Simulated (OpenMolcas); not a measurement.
Ne⁶⁺: multiconfigurational calculation

Ne⁶⁺. Computed at this level: state-averaged SS-CASPT2, IPEA shift 0.25, imaginary shift 0.1 hartree, closed shells 1s correlated, active space 2 electrons in the shells 2s 2p, basis ANO-RCC-VDZP, DKH2 scalar Hamiltonian, spin-orbit coupling by RASSI with atomic mean-field integrals (OpenMolcas).

## The input
```
&GATEWAY
Coord
1

Ne 0.0 0.0 0.0
Basis=ANO-RCC-VDZP
Group=XYZ
NoMove
AngMom=0.0 0.0 0.0
AMFI
&SEWARD
&RASSCF
FileOrb=start.orb
Symmetry=1
Spin=3
nActEl=2 0 0
Inactive=1 0
Ras2=1 3
CIRoot=3 3 1
SDav=3
CIMx=300
Iter=120 100
PrWF=0.3
OrbListing=Nothing
MaxOrb=0
Atom
>>> COPY $Project.JobIph JOB001
&RASSCF
FileOrb=start.orb
Symmetry=1
Spin=1
nActEl=2 0 0
Inactive=1 0
Ras2=1 3
CIRoot=7 7 1
SDav=7
CIMx=300
Iter=120 100
PrWF=0.3
OrbListing=Nothing
MaxOrb=0
Atom
>>> COPY $Project.JobIph JOB002
&RASSCF
FileOrb=start.orb
Symmetry=2
Spin=3
nActEl=2 0 0
Inactive=1 0
Ras2=1 3
CIRoot=3 3 1
SDav=3
CIMx=300
Iter=120 100
PrWF=0.3
OrbListing=Nothing
MaxOrb=0
Atom
>>> COPY $Project.JobIph JOB003
&RASSCF
FileOrb=start.orb
Symmetry=2
Spin=1
nActEl=2 0 0
Inactive=1 0
Ras2=1 3
CIRoot=3 3 1
SDav=3
CIMx=300
Iter=120 100
PrWF=0.3
OrbListing=Nothing
MaxOrb=0
Atom
>>> COPY $Project.JobIph JOB004
&RASSI
NrOfJobIphs=4 3 1 3 3
1 2 3
1
1 2 3
1 2 3
IphNames
JOB001
JOB002
JOB003
JOB004
EJob
SpinOrbit
DIPRint=1.0
SOCoupling=1000.0
Subsets=2
MEES
Property=10
'ANGMOM' 1 'ANGMOM' 2 'ANGMOM' 3 'MLTPL  1' 1 'MLTPL  1' 2 'MLTPL  1' 3
'AMFI' 1 'AMFI' 2 'AMFI' 3 'MLTPL  2' 6
SOProperty=3
'ANGMOM' 1 'ANGMOM' 2 'ANGMOM' 3
>>> COPY JOB001 $Project.JobIph
&CASPT2
Multistate=3 1 2 3
Frozen=0 0
IPEA=0.25
Imaginary=0.1
MaxIter=60
WThr=0.0 0.3 0.05
PrWF=0.5
NoMix
>>> COPY JOB002 $Project.JobIph
&CASPT2
Multistate=1 1
Frozen=0 0
IPEA=0.25
Imaginary=0.1
MaxIter=60
WThr=0.0 0.3 0.05
PrWF=0.5
NoMix
>>> COPY JOB003 $Project.JobIph
&CASPT2
Multistate=3 1 2 3
Frozen=0 0
IPEA=0.25
Imaginary=0.1
MaxIter=60
WThr=0.0 0.3 0.05
PrWF=0.5
NoMix
>>> COPY JOB004 $Project.JobIph
&CASPT2
Multistate=3 1 2 3
Frozen=0 0
IPEA=0.25
Imaginary=0.1
MaxIter=60
WThr=0.0 0.3 0.05
PrWF=0.5
NoMix
```

The file start.orb holds starting orbitals from an earlier step. A driver script formed the levels outside the program, from RASSI's spin-orbit matrix and the CASPT2 energies (for multi-state variants, the effective Hamiltonian), averaged over the components of each term or state. The log and the time are those of the CASPT2 step.

## Output (extracts)
```
--- CASPT2 ---
Orbital specifications:
      -----------------------

      Symmetry species                           1   2
                                                ag  au
      Frozen orbitals                            0   0
      Inactive orbitals                          1   0
      Active orbitals                            1   3
      Secondary orbitals                         6   3
      Deleted orbitals                           0   0
      Number of basis functions                  8   6
Type of calculation                        MS-CASPT2
      Fock operator                              state-specific
      IPEA shift                                 0.25
      Real shift                                 0.00
      Imaginary shift                            0.10
      The input orbitals will be transformed to quasi-canonical
Reference energy:        -108.9935087827
      E2 (Non-variational):      -0.0073185083
      Shift correction:          -0.0000004243
      E2 (Variational):          -0.0073189326
      Total energy:            -109.0008277153
      Residual norm:              0.0000000138
      Reference weight:           0.99953
      Contributions to the CASPT2 correlation energy
      Active & Virtual Only:         -0.0039216699
      One Inactive Excited:          -0.0022775535
      Two Inactive Excited:          -0.0011192849
Reference energy:        -108.9935087827
      E2 (Non-variational):      -0.0073185083
      Shift correction:          -0.0000004243
      E2 (Variational):          -0.0073189326
      Total energy:            -109.0008277153
      Residual norm:              0.0000000138
      Reference weight:           0.99953
      Contributions to the CASPT2 correlation energy
      Active & Virtual Only:         -0.0039216699
      One Inactive Excited:          -0.0022775535
      Two Inactive Excited:          -0.0011192849
::    CASPT2 Root  1     Total energy:   -109.00082772
::    CASPT2 Root  2     Total energy:   -109.00082772
::    CASPT2 Root  3     Total energy:   -109.00082772
::    MS-CASPT2 Root  1     Total energy:   -109.00082772
::    MS-CASPT2 Root  2     Total energy:   -109.00082772
::    MS-CASPT2 Root  3     Total energy:   -109.00082772
--- CASPT2 ---
Orbital specifications:
      -----------------------

      Symmetry species                           1   2
                                                ag  au
      Frozen orbitals                            0   0
      Inactive orbitals                          1   0
      Active orbitals                            1   3
      Secondary orbitals                         6   3
      Deleted orbitals                           0   0
      Number of basis functions                  8   6
Type of calculation                        SS-CASPT2
      Fock operator                              state-specific
      IPEA shift                                 0.25
      Real shift                                 0.00
      Imaginary shift                            0.10
      The input orbitals will be transformed to quasi-canonical
Reference energy:        -110.3620874589
      E2 (Non-variational):      -0.0039155339
      Shift correction:          -0.0000002485
      E2 (Variational):          -0.0039157824
      Total energy:            -110.3660032413
      Residual norm:              0.0000004095
      Reference weight:           0.99976
      Contributions to the CASPT2 correlation energy
      Active & Virtual Only:         -0.0017791009
      One Inactive Excited:          -0.0015737684
      Two Inactive Excited:          -0.0005626647
::    CASPT2 Root  1     Total energy:   -110.36600324
--- CASPT2 ---
Orbital specifications:
      -----------------------

      Symmetry species                           1   2
                                                ag  au
      Frozen orbitals                            0   0
      Inactive orbitals                          1   0
      Active orbitals                            1   3
      Secondary orbitals                         6   3
      Deleted orbitals                           0   0
      Number of basis functions                  8   6
Type of calculation                        MS-CASPT2
      Fock operator                              state-specific
      IPEA shift                                 0.25
      Real shift                                 0.00
      Imaginary shift                            0.10
      The input orbitals will be transformed to quasi-canonical
Reference energy:        -109.8275814593
      E2 (Non-variational):      -0.0066548590
      Shift correction:          -0.0000012330
      E2 (Variational):          -0.0066560920
      Total energy:            -109.8342375513
      Residual norm:              0.0000009194
      Reference weight:           0.99920
      Contributions to the CASPT2 correlation energy
      Active & Virtual Only:         -0.0047561909
      One Inactive Excited:          -0.0011984601
      Two Inactive Excited:          -0.0007002080
Reference energy:        -109.8275814593
      E2 (Non-variational):      -0.0066548590
      Shift correction:          -0.0000012330
      E2 (Variational):          -0.0066560920
      Total energy:            -109.8342375513
      Residual norm:              0.0000009194
      Reference weight:           0.99920
      Contributions to the CASPT2 correlation energy
      Active & Virtual Only:         -0.0047561909
      One Inactive Excited:          -0.0011984601
      Two Inactive Excited:          -0.0007002080
::    CASPT2 Root  1     Total energy:   -109.83423755
::    CASPT2 Root  2     Total energy:   -109.83423755
::    CASPT2 Root  3     Total energy:   -109.83423755
::    MS-CASPT2 Root  1     Total energy:   -109.83423755
::    MS-CASPT2 Root  2     Total energy:   -109.83423755
::    MS-CASPT2 Root  3     Total energy:   -109.83423755
--- CASPT2 ---
Orbital specifications:
      -----------------------

      Symmetry species                           1   2
                                                ag  au
      Frozen orbitals                            0   0
      Inactive orbitals                          1   0
      Active orbitals                            1   3
      Secondary orbitals                         6   3
      Deleted orbitals                           0   0
      Number of basis functions                  8   6
Type of calculation                        MS-CASPT2
      Fock operator                              state-specific
      IPEA shift                                 0.25
      Real shift                                 0.00
      Imaginary shift                            0.10
      The input orbitals will be transformed to quasi-canonical
Reference energy:        -109.3061287769
      E2 (Non-variational):      -0.0369610134
      Shift correction:          -0.0000089754
      E2 (Variational):          -0.0369699888
      Total energy:            -109.3430987657
      Residual norm:              0.0000000378
      Reference weight:           0.99443
      Contributions to the CASPT2 correlation energy
      Active & Virtual Only:         -0.0344170772
      One Inactive Excited:          -0.0018091350
      Two Inactive Excited:          -0.0007348012
Reference energy:        -109.3061287769
      E2 (Non-variational):      -0.0369610134
      Shift correction:          -0.0000089754
      E2 (Variational):          -0.0369699888
      Total energy:            -109.3430987657
      Residual norm:              0.0000000378
      Reference weight:           0.99443
      Contributions to the CASPT2 correlation energy
      Active & Virtual Only:         -0.0344170772
      One Inactive Excited:          -0.0018091350
      Two Inactive Excited:          -0.0007348012
::    CASPT2 Root  1     Total energy:   -109.34309877
::    CASPT2 Root  2     Total energy:   -109.34309877
::    CASPT2 Root  3     Total energy:   -109.34309877
::    MS-CASPT2 Root  1     Total energy:   -109.34309877
::    MS-CASPT2 Root  2     Total energy:   -109.34309877
::    MS-CASPT2 Root  3     Total energy:   -109.34309877
```

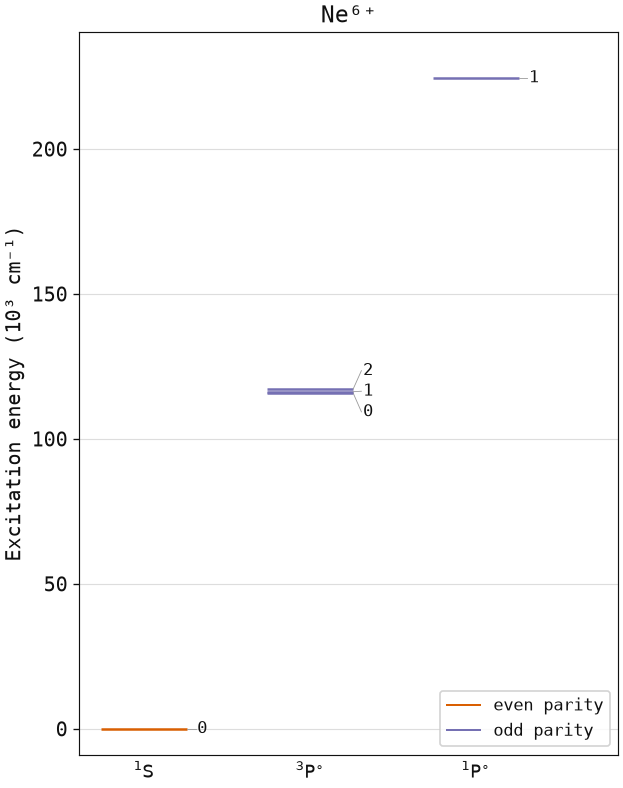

**Figure 1.** Level diagram of Ne⁶⁺. The lowest level is 2s² ¹S₀. The first excited level, 2s 2p ³P°₀, lies at 116,000 cm⁻¹. It is also the lowest level of opposite parity. The leading LS term holds 100 % of a level on average.

| Configuration | Level | E (cm⁻¹) | LS purity (%) |
| --- | --- | --- | --- |
| 2s² | ¹S₀ | 0 | 100 |
| 2s 2p | ³P°₀ | 115,800 | 100 |
| 2s 2p | ³P°₁ | 116,300 | 100 |
| 2s 2p | ³P°₂ | 117,200 | 100 |
| 2s 2p | ¹P°₁ | 224,500 | 100 |

## Key numbers

| quantity | value |
| --- | --- |
| outcome | converged |
| lowest level | 2s² ¹S₀ |
| first excited level | 2s 2p ³P°₀, 115,825 cm⁻¹ |
| energy of the lowest spin-free term | −110.36600 hartree |
| energy of the lowest spin-orbit level | −110.36600 hartree |
| CASPT2 correlation energy | −0.0039 hartree |
| largest spread among components of a term | 0.0 cm⁻¹ |
| lowest reference weight | 0.994 |
| hardware | 1 CPU thread, shared host |
| wall time | 2 s |

## Notes

The run is of multi-state type; this report uses its single-state energies. To bear in mind: small basis contracted for the neutral atom, rough for a high charge; only configurations of the active space are included.
